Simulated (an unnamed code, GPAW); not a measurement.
# HfBr (model structure) sheet: optical absorption

Wanted: the polarisability per area and the absorbance of a HfBr (model structure) sheet. The cell was made here by substitution or stacking, whether or not such a phase is known. The cell is first relaxed with the unnamed code.

Calculated with GPAW 26.7.0; DFT, RPBE, plane-wave PAW (GPAW data sets), scalar-relativistic, RPA, optical limit.

**1. Starting point**

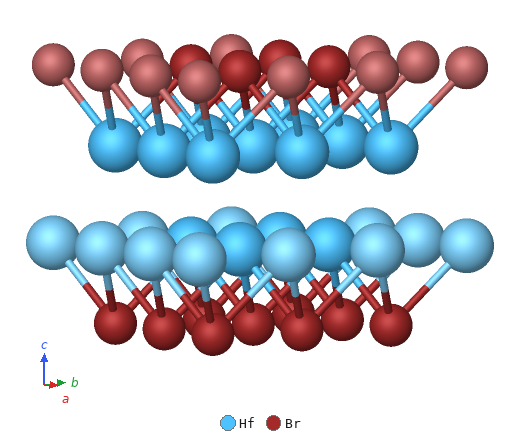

Start, viewed from the side, with the c axis up; hafnium blue, bromine red. 2×2×1 cells are drawn. Some periodic images of atoms are drawn too.

The cell holds 4 atoms: 2 Hf and 2 Br. Cell: a = 3.454 Å, b = 3.454 Å, c = 36.483 Å, α = 90.0°, β = 90.0°, γ = 120.0°. All Zr replaced by Hf in a single layer of ZrBr. Vacuum lies along c. The height across the vacuum is the one that the program set for its solve, not the one typed.

**2. Relaxation**

Spectra hang on bond lengths, so the cell is first brought to its minimum.

This step: DFT, RPBE, plane-wave PAW, default files, scalar-relativistic, relaxation (unnamed code).

The input, input.yaml:

```yaml
crystal:
  lattice:
    - [3.4543871521, 2.9e-09, 0.0]
    - [-1.7271935785, 2.9915870268, 0.0]
    - [0.0, 0.0, 22.34130055]
  atoms:
    - { symbol: Hf, position: [0.0, 0.0, 0.55520949] }
    - { symbol: Hf, position: [0.3333333333, 0.6666666667, 0.44479051] }
    - { symbol: Br, position: [0.0, 0.0, 0.35808121] }
    - { symbol: Br, position: [0.3333333333, 0.6666666667, 0.64191879] }
  periodic: [true, true, false]
kpoints:
  mp_grid: { grid: [8, 8, 1] }
scf:
  occupations: { method: fermi_dirac, width: 0.05 }
hamiltonian:
  xc: rpbe
output:
  forces: true
  stress: true
relax:
  f_tol: 0.02
  max_steps: 50
  cell: {}
```

The run is started by

```
dft run input.yaml --threads 1 --pin off --max-ram 4096MiB --backend cpu --events-out ev --progress --plain --runs-dir out
```

Numbers of over 12 decimals in the logs are rounded to 6 here.

Log:

```text
Warning: crystal.periodic: the lattice vector that does not repeat stood 0.000° off the slab's normal, 22.341 Å along it as the deck builds it. The run solves the slab on a vector along the normal, 36.483 Å long, with every atom where it was (on the deck's vector they left 16.00 Å outside them, and the widest stretch free of ions among them is 2.47 Å). A fractional position that the run reports is one of the run's ce [...]
crystal.periodic: the lattice vector that does not repeat stood 0.000° off the slab's normal, 22.341 Å along it as the deck builds it. The run solves the slab on a vector along the normal, 36.483 Å long, with every atom where it was (on the deck's vector they left 16.00 Å outside them, and the widest stretch free of ions among them is 2.47 Å). A fractional position that the run reports is one of the run's cell, which [...]
Engine: dft, aarch64-unknown-linux-gnu
Pseudopotentials: kind: paw
Pseudopotential: Hf, paw, valence charge 26, recommended cutoff 420 eV (normal), Hf.paw
Pseudopotential: Br, paw, valence charge 7, recommended cutoff 420 eV (normal), Br.paw
Functional definition: RPBE
  parameter kappa = 0.804
  parameter beta = 0.066725
  exchange = rpbe_x(kappa = kappa, mu = beta*pi^2/3)
  correlation = pbe_c(beta = beta)
Crystal: 4 atoms, lattice volume = 377.015 Å³
Basis set: ecut = 420 eV, 7285 PW (Γ), exchange–correlation on 48×48×500 points (8 copies of the dense FFT grid, shifted against one another)
Bands: 40, of which v1, the nominal top of the filled ones, is band 33 counted from 1 (32 counted from 0)
Symmetry: 12 space group operations
Space group: P-3m1 (ITA 164), of the structure as read, at distance tolerance 7.2e-5 Å
k-points: 10 of 64
Non-local potential: Hf, projectors of the file, l = 0: 3, l = 1: 2, l = 2: 2, l = 3: 3
Non-local potential: Br, projectors of the file, l = 0: 2, l = 1: 2, l = 2: 2
PAW form: soft (Blöchl's): semilocal exchange-correlation on the pseudo side does not see the compensation charge
PAW frozen core: Hf, regenerated for the run's functional, and the local potential with it (the file was generated under x = pbe(κ = 0.804, μ = 0.219515), c = pbe(β = 0.066725))
PAW frozen core: Br, regenerated for the run's functional, and the local potential with it (the file was generated under x = pbe(κ = 0.804, μ = 0.219515), c = pbe(β = 0.066725))
PAW one-centre angular grid: Hf, 590 points (default); XC on 64 Gauss nodes
PAW one-centre angular grid: Br, 110 points (default); XC on 64 Gauss nodes
Initial density: superposition of atomic densities (neutral atoms: chi_scale 0, normalization atom), corrected by the library's trained network
Initial wavefunctions: pseudopotential atomic-orbital guess
Functional: x = rpbe, c = pbe(β = 0.066725)
SCF iter   1: F=—  HF=-37049.771770 eV  |F-HF|=—  |Δ(HF+E_count)|=         —  Δρ=2.28e-3  dr2=5.71e-2  ethr=1.77e-3  ⟨swp⟩=12.1  Hψ=2331  notcnv=0  defer=4
preconditioner: auto → LDOS  [metal: Δε(μ)=0.043 eV  Ē_g=12.257 eV  σ=0.050 eV  W_gap=0.21  n_scr=22 (ndim 8)  ℏωp=13.5 eV  f_vac=0.732  D(μ)=3.43/eV (n_scr^D=14)  β→1.0]
SCF iter   2: F=—  HF=-37049.786802 eV  |F-HF|=—  |Δ(HF+E_count)|=   1.50e-2  Δρ=1.88e-3  dr2=7.16e-2  ethr=8.64e-5  ⟨swp⟩=4.1  Hψ=1027  notcnv=0  defer=9
SCF iter   3: F=—  HF=-37049.773501 eV  |F-HF|=—  |Δ(HF+E_count)|=   1.33e-2  Δρ=4.83e-4  dr2=1.73e-3  ethr=8.64e-5  ⟨swp⟩=3.1  Hψ=748  notcnv=0  defer=9
SCF iter   4: F=—  HF=-37049.773244 eV  |F-HF|=—  |Δ(HF+E_count)|=   2.58e-4  Δρ=1.97e-4  dr2=1.34e-4  ethr=2.62e-6  ⟨swp⟩=3.3  Hψ=859  notcnv=0  defer=9
SCF iter   5: F=—  HF=-37049.773277 eV  |F-HF|=—  |Δ(HF+E_count)|=   3.28e-5  Δρ=7.85e-5  dr2=2.92e-5  ethr=2.03e-7  ⟨swp⟩=3.3  Hψ=908  notcnv=0  defer=9
SCF iter   6: F=—  HF=-37049.773118 eV  |F-HF|=—  |Δ(HF+E_count)|=   1.58e-4  Δρ=1.99e-5  dr2=1.20e-6  ethr=4.43e-8  ⟨swp⟩=2.9  Hψ=804  notcnv=0  defer=9
SCF iter   7: F=—  HF=-37049.773120 eV  |F-HF|=—  |Δ(HF+E_count)|=   1.94e-6  Δρ=6.48e-6  dr2=1.28e-7  ethr=1.82e-9  ⟨swp⟩=3.8  Hψ=988  notcnv=0  defer=9
SCF iter   8: F=-37049.773121 eV  HF=-37049.773121 eV  |F-HF|=1.30e-8  |Δ(HF+E_count)|=   1.67e-7  Δρ=2.70e-6  dr2=1.79e-8  ethr=1.52e-10  ⟨swp⟩=7.0  Hψ=2074  notcnv=0
SCF 1 converged in 8 iterations: F = -37049.773121 eV  dr2 = 1.79e-8
  greatest PAW one-centre occupation: 0.999 electrons in one spin orbital (limit 2), on the Hf atom at site 1 (counted from 0), in its partial waves of l = 0
relax step   1: F+E_penalty+E_count = -37049.77312057 eV  Δ(F+E_penalty+E_count) = +0.000e0 eV  max|allowed force component| = 6.386e-1 eV/Å  Δτ_max = 0.0000 Å  P = -0.217 N/m  Ω = 377.015 Å³  fix = [c, alpha, beta]  reactions: c -0.000 N/m  (8 SCF iters, dr2 threshold 1.00e-7 eV, accepted)
Crystal: 4 atoms, lattice volume = 372.765 Å³
Basis set: ecut = 420 eV, 7237 PW (Γ), exchange–correlation on 48×48×500 points (8 copies of the dense FFT grid, shifted against one another)
Initial density: handed on by an earlier stage of this run
Initial wavefunctions: those handed on with the density
iter 1 solved again at ethr=1.41e-4 eV; its pass at ethr=3.10e-3 eV (dr2=9.29e-2 eV) is discarded
SCF iter   1: F=—  HF=-37049.322798 eV  |F-HF|=—  |Δ(HF+E_count)|=         —  Δρ=5.94e-3  dr2=9.06e-2  ethr=1.41e-4  ⟨swp⟩=3.9  Hψ=2973  notcnv=0
preconditioner: auto → LDOS  [metal: Δε(μ)=0.108 eV  Ē_g=12.134 eV  σ=0.050 eV  W_gap=0.48  n_scr=22 (ndim 8)  ℏωp=13.6 eV  f_vac=0.739  D(μ)=1.52/eV (n_scr^D=8)  β→1.0]
SCF iter   2: F=—  HF=-37049.320760 eV  |F-HF|=—  |Δ(HF+E_count)|=   2.04e-3  Δρ=1.63e-3  dr2=2.66e-2  ethr=1.37e-4  ⟨swp⟩=3.3  Hψ=972  notcnv=0
SCF iter   3: F=—  HF=-37049.326617 eV  |F-HF|=—  |Δ(HF+E_count)|=   5.86e-3  Δρ=1.35e-3  dr2=4.53e-2  ethr=4.03e-5  ⟨swp⟩=3.7  Hψ=885  notcnv=0
SCF iter   4: F=—  HF=-37049.318345 eV  |F-HF|=—  |Δ(HF+E_count)|=   8.27e-3  Δρ=2.80e-4  dr2=3.25e-4  ethr=4.03e-5  ⟨swp⟩=3.0  Hψ=691  notcnv=0  defer=6
SCF iter   5: F=—  HF=-37049.318265 eV  |F-HF|=—  |Δ(HF+E_count)|=   7.97e-5  Δρ=8.73e-5  dr2=2.99e-5  ethr=4.92e-7  ⟨swp⟩=4.3  Hψ=1112  notcnv=0  defer=6
SCF iter   6: F=—  HF=-37049.318259 eV  |F-HF|=—  |Δ(HF+E_count)|=   6.56e-6  Δρ=3.42e-5  dr2=3.00e-6  ethr=4.53e-8  ⟨swp⟩=3.2  Hψ=992  notcnv=0  defer=6
SCF iter   7: F=—  HF=-37049.318259 eV  |F-HF|=—  |Δ(HF+E_count)|=   4.00e-7  Δρ=1.23e-5  dr2=4.74e-7  ethr=6.06e-10  ⟨swp⟩=7.9  Hψ=2335  notcnv=0
SCF iter   8: F=-37049.318260 eV  HF=-37049.318259 eV  |F-HF|=1.04e-7  |Δ(HF+E_count)|=   2.59e-7  Δρ=2.91e-6  dr2=4.12e-8  ethr=6.06e-10  ⟨swp⟩=5.4  Hψ=1600  notcnv=0
SCF 2 converged in 8 iterations: F = -37049.318260 eV  dr2 = 4.12e-8
relax step   2: F+E_penalty+E_count = -37049.31825955 eV  Δ(F+E_penalty+E_count) = +4.549e-1 eV  max|allowed force component| = 3.471e0 eV/Å  Δτ_max = 0.1928 Å  P = +3.244 N/m  Ω = 372.765 Å³  energy of the carried Pulay correction = +1.696e-4 eV  fix = [c, alpha, beta]  (8 SCF iters, dr2 threshold 4.00e-7 eV, rejected (line search))
Crystal: 4 atoms, lattice volume = 374.499 Å³
Basis set: ecut = 420 eV, 7261 PW (Γ), exchange–correlation on 48×48×500 points (8 copies of the dense FFT grid, shifted against one another)
iter 1 solved again at ethr=1.65e-4 eV; its pass at ethr=3.10e-3 eV (dr2=1.09e-1 eV) is discarded
SCF iter   1: F=—  HF=-37049.798912 eV  |F-HF|=—  |Δ(HF+E_count)|=         —  Δρ=5.75e-3  dr2=1.04e-1  ethr=1.65e-4  ⟨swp⟩=4.0  Hψ=2579  notcnv=0
preconditioner: auto → LDOS  [metal: Δε(μ)=0.099 eV  Ē_g=12.158 eV  σ=0.050 eV  W_gap=0.40  n_scr=22 (ndim 8)  ℏωp=13.6 eV  f_vac=0.729  D(μ)=3.54/eV (n_scr^D=14)  β→1.0]
SCF iter   2: F=—  HF=-37049.789575 eV  |F-HF|=—  |Δ(HF+E_count)|=   9.34e-3  Δρ=1.66e-3  dr2=6.93e-3  ethr=1.58e-4  ⟨swp⟩=4.1  Hψ=964  notcnv=0
SCF iter   3: F=—  HF=-37049.795711 eV  |F-HF|=—  |Δ(HF+E_count)|=   6.14e-3  Δρ=9.23e-4  dr2=3.23e-3  ethr=1.05e-5  ⟨swp⟩=3.5  Hψ=1070  notcnv=0  defer=4
SCF iter   4: F=—  HF=-37049.793085 eV  |F-HF|=—  |Δ(HF+E_count)|=   2.63e-3  Δρ=3.49e-4  dr2=3.44e-4  ethr=4.90e-6  ⟨swp⟩=3.0  Hψ=868  notcnv=0  defer=4
SCF iter   5: F=—  HF=-37049.793001 eV  |F-HF|=—  |Δ(HF+E_count)|=   8.46e-5  Δρ=1.10e-4  dr2=3.76e-5  ethr=5.21e-7  ⟨swp⟩=3.3  Hψ=956  notcnv=0  defer=4
SCF iter   6: F=—  HF=-37049.793065 eV  |F-HF|=—  |Δ(HF+E_count)|=   6.39e-5  Δρ=4.40e-5  dr2=8.17e-6  ethr=5.70e-8  ⟨swp⟩=3.0  Hψ=819  notcnv=0  defer=4
SCF iter   7: F=—  HF=-37049.793064 eV  |F-HF|=—  |Δ(HF+E_count)|=   7.82e-7  Δρ=1.30e-5  dr2=8.56e-7  ethr=1.24e-8  ⟨swp⟩=3.5  Hψ=930  notcnv=0  defer=4
SCF iter   8: F=—  HF=-37049.792861 eV  |F-HF|=—  |Δ(HF+E_count)|=   2.03e-4  Δρ=4.06e-6  dr2=8.27e-8  ethr=1.30e-9  ⟨swp⟩=3.5  Hψ=902  notcnv=0  defer=4
SCF iter   9: F=—  HF=-37049.792861 eV  |F-HF|=—  |Δ(HF+E_count)|=   1.65e-7  Δρ=1.42e-6  dr2=4.72e-9  ethr=1.25e-10  ⟨swp⟩=3.4  Hψ=873  notcnv=0  defer=4
SCF iter  10: F=—  HF=-37049.792861 eV  |F-HF|=—  |Δ(HF+E_count)|=   4.01e-8  Δρ=4.62e-7  dr2=6.47e-10  ethr=7.14e-12  ⟨swp⟩=3.0  Hψ=771  notcnv=0  defer=4
SCF iter  11: F=—  HF=-37049.792861 eV  |F-HF|=—  |Δ(HF+E_count)|=   9.20e-9  Δρ=1.23e-7  dr2=5.46e-11  ethr=1.00e-12  ⟨swp⟩=2.9  Hψ=775  notcnv=0  defer=4
SCF iter  12: F=-37049.792861 eV  HF=-37049.792861 eV  |F-HF|=2.18e-10  |Δ(HF+E_count)|=   2.01e-9  Δρ=3.09e-8  dr2=5.76e-12  ethr=1.00e-12  ⟨swp⟩=10.2  Hψ=2746  notcnv=0
SCF 3 converged in 12 iterations: F = -37049.792861 eV  dr2 = 5.76e-12
relax step   3: F+E_penalty+E_count = -37049.79286075 eV  Δ(F+E_penalty+E_count) = -1.974e-2 eV  max|allowed force component| = 9.161e-2 eV/Å  Δτ_max = 0.0350 Å  P = +0.024 N/m  Ω = 374.499 Å³  energy of the carried Pulay correction = +1.002e-4 eV  fix = [c, alpha, beta]  reactions: c +0.000 N/m  (12 SCF iters, accepted)
[...]
relax step   4: F+E_penalty+E_count = -37049.79640916 eV  Δ(F+E_penalty+E_count) = -3.548e-3 eV  max|allowed force component| = 1.830e-2 eV/Å  Δτ_max = 0.0218 Å  P = -0.038 N/m  Ω = 375.911 Å³  energy of the carried Pulay correction = +4.388e-5 eV  fix = [c, alpha, beta]  reactions: c -0.000 N/m  (6 SCF iters, dr2 threshold 4.00e-7 eV, accepted)
Initial wavefunctions: pseudopotential atomic-orbital guess (no wavefunctions were taken with the density)
iter 1 solved again at ethr=1.34e-7 eV; its pass at ethr=3.10e-3 eV (dr2=8.85e-5 eV) is discarded
SCF iter   1: F=—  HF=-37049.796534 eV  |F-HF|=—  |Δ(HF+E_count)|=         —  Δρ=5.70e-6  dr2=7.85e-8  ethr=1.34e-7  ⟨swp⟩=6.4  Hψ=4340  notcnv=0
preconditioner: auto → LDOS  [metal: Δε(μ)=0.134 eV  Ē_g=12.205 eV  σ=0.050 eV  W_gap=0.47  n_scr=22 (ndim 8)  ℏωp=13.5 eV  f_vac=0.731  D(μ)=3.36/eV (n_scr^D=14)  β→1.0]
SCF iter   2: F=—  HF=-37049.796354 eV  |F-HF|=—  |Δ(HF+E_count)|=   1.79e-4  Δρ=3.47e-6  dr2=5.45e-8  ethr=1.19e-10  ⟨swp⟩=5.4  Hψ=1518  notcnv=0
SCF iter   3: F=—  HF=-37049.796354 eV  |F-HF|=—  |Δ(HF+E_count)|=   3.12e-8  Δρ=1.09e-6  dr2=2.77e-9  ethr=8.26e-11  ⟨swp⟩=3.0  Hψ=819  notcnv=0
SCF iter   4: F=—  HF=-37049.796354 eV  |F-HF|=—  |Δ(HF+E_count)|=  7.20e-10  Δρ=3.66e-7  dr2=9.18e-10  ethr=4.20e-12  ⟨swp⟩=3.9  Hψ=1080  notcnv=0
SCF iter   5: F=—  HF=-37049.796354 eV  |F-HF|=—  |Δ(HF+E_count)|=   2.37e-9  Δρ=1.90e-7  dr2=3.01e-10  ethr=1.39e-12  ⟨swp⟩=2.8  Hψ=732  notcnv=0
SCF iter   6: F=—  HF=-37049.796354 eV  |F-HF|=—  |Δ(HF+E_count)|=   1.02e-9  Δρ=6.34e-8  dr2=2.10e-11  ethr=1.00e-12  ⟨swp⟩=3.2  Hψ=708  notcnv=0
SCF iter   7: F=-37049.796354 eV  HF=-37049.796354 eV  |F-HF|=8.00e-11  |Δ(HF+E_count)|=  1.82e-10  Δρ=1.29e-8  dr2=6.23e-13  ethr=1.00e-12  ⟨swp⟩=9.9  Hψ=2728  notcnv=0
SCF 5 converged in 7 iterations: F = -37049.796354 eV  dr2 = 6.23e-13
relax step   5: F+E_penalty+E_count = -37049.79635447 eV  Δ(F+E_penalty+E_count) = +5.469e-5 eV  max|allowed force component| = 1.824e-2 eV/Å  Δτ_max = 0.0000 Å  P = -0.038 N/m  Ω = 375.911 Å³  fix = [c, alpha, beta]  reactions: c -0.000 N/m  stress off target by 3.75e-2 N/m on what of the cell is left free  SCF on the basis re-selected at this cell (its energy is not comparable with the rows above)  (7 SCF iters)
basis re-selected at this cell: Δ(F+E_penalty+E_count) = +5.469e-5 eV, ΔP = +0.001 N/m vs the last step (what re-selecting the basis moved, of the pressure what is left beyond the Pulay correction that the steps carried, after the strain that the cell walked since its last selection, with what the two solves' SCF thresholds leave and, on support functions, any second-order correction that the steps lacked; it is no m [...]
SCF converged after 7 iterations
Free energy (F): -37049.796354 eV
Harris-Foulkes:  -37049.796354 eV  (|F-HF|=8.00e-11)
Internal energy: -37049.771150 eV  (E = F + TS)
E sigma→0 (E₀):  -37049.783752 eV
Entropy (-TS):   -0.025204 eV (-6.301 meV/atom)
Fermi energy:    -3.852754 eV
--- Per-component energies (eV) ---
  E_band       = -1365.273110
  E_kinetic    = 1108.912196
  E_local      = -278729.014251  (includes V_loc(G=0)·N_el)
  E_nonlocal   = -2353.158465
  E_hartree    = 138256.542290
  E_xc         = -1128.874890
  E_vxc        = -735.912985  (∫ρ·V_xc dr)
  E_paw        = -18381.500936  (= ΣΔE_a)
  E_vpaw       = 2830.815662  (= ΣTr[D̂ρ^β])
  E_aug_tail   = -0.000002  (compensation charges beyond the density's cutoff)
  E_ewald      = 124177.813848
  E_core_change = -0.490940  (= ΣΔE_core)
  E_smearing   = -0.025204  (= −TS)
  E_closure    = -0.000000  (closes the sum)
  Σ components = -37049.796354   (vs F -37049.796354, Δ=0.00e0)
--- Forces (eV/Å), atoms counted from 1 ---
  atom   1  Hf    -0.00000000     0.00000000    -0.01775365
  atom   2  Hf     0.00000000    -0.00000000     0.01775365
  atom   3  Br     0.00000000    -0.00000000     0.01824038
  atom   4  Br    -0.00000000     0.00000000    -0.01824038
  max |Σ_I F_I| component: 3.47e-18 eV/Å
--- 2D stress c σ (N/m, compression-positive) ---
       -0.037543      -0.000000      -0.000000
       -0.000000      -0.037543       0.000000
       -0.000000       0.000000      -0.000000
  P = ½ c Tr σ = -0.0375 N/m
--- Relaxed structure (4 steps of the walk, 3 accepted, 1 SCFs on fresh bases) ---
  F+E_penalty+E_count = -37049.79635447 eV   max|allowed force component| = 1.824e-2 eV/Å   (the final SCF, on the basis selected at the relaxed cell)
  cell:  # Å, volume = 375.9108 Å³
    - [3.449326, 2.860311186914612e-9, 0]
    - [-1.724663, 2.987204, 0]
    - [0, 0, 36.482601]
  atoms:
    - { symbol: Hf, position: [-3.206025483126609e-17, -3.20602548312661e-17, 0.339179] }
    - { symbol: Hf, position: [0.333333, 0.666667, 0.273204] }
    - { symbol: Br, position: [-3.22404200181726e-17, -3.2240420018172606e-17, 0.218922] }
    - { symbol: Br, position: [0.333333, 0.666667, 0.393461] }
```

It took 41 s on 1 thread of Arm Neoverse V2, shared host; peak memory 0.56 GiB.

With the open boundary the program solves in a cell lengthened to 36.5 Å along the normal; volumes below are of that cell.

Relaxation path:

```
step  energy less that of the first step (eV)  largest force component (eV/Å)  volume (Å³)
   1                                   0.0000                          0.6386       377.01
   2                                   0.4549                          3.4707       372.77
   3                                  -0.0197                          0.0916       374.50
   4                                  -0.0233                          0.0183       375.91
  5*                                  -0.0232                          0.0182       375.91
```

Relaxation steps marked * repeat the geometry before them on a plane-wave basis chosen anew for their cell, so energy and pressure can jump there. Relaxation step 2 was tried and not accepted.

Forces are held to the 12 operations that the run works with; a distortion that breaks them can't arise in this run.

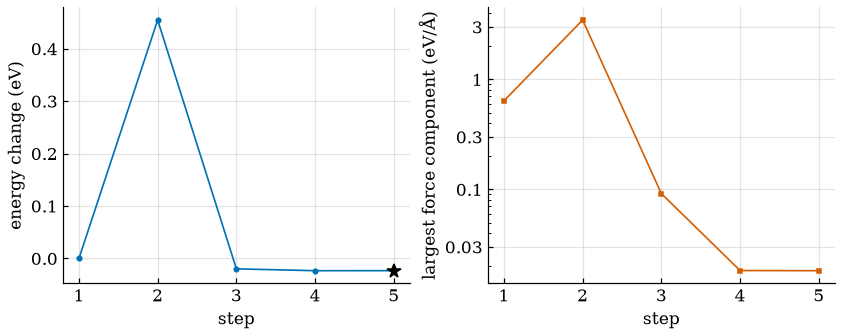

Energy and largest force along the relaxation. Stars mark steps on a basis chosen anew.

```
cell as run  before  after  change
      a (Å)   3.454  3.449  -0.1 %
      b (Å)   3.454  3.449  -0.1 %
```

The atoms that moved most (Å, along periodic axes as changes of fractional coordinates times the final cell, across vacuum about the mean position):

```
atom     dx     dy      dz  length
 Hf2  0.000  0.000   0.030   0.030
 Hf1  0.000  0.000  -0.030   0.030
 Br3  0.000  0.000  -0.013   0.013
 Br4  0.000  0.000   0.013   0.013
```

Final coordinates:

```
Hf Br
1.0
     3.44933    0.00000    0.00000
    -1.72466    2.98720    0.00000
     0.00000    0.00000   36.48260
Hf Br
2 2
Direct
  0.00000 0.00000 0.33918
  0.33333 0.66667 0.27320
  0.00000 0.00000 0.21892
  0.33333 0.66667 0.39346
```

The relaxation ends with a largest force component of 0.018 eV/Å.

(Continued in part 2 of 2.)

[Machine, clock and banner lines and Python warnings are left out of the logs.]

[Logs are printed without paths, hosts, clocks, repeated set-up lines and the standing remarks that a program may print on its own settings, such as how far it seeks lower states.]

[Hosts, paths, dates, database ids (printed as entryN), source tags and the programs' standing remarks are cut or masked in the printed files.]
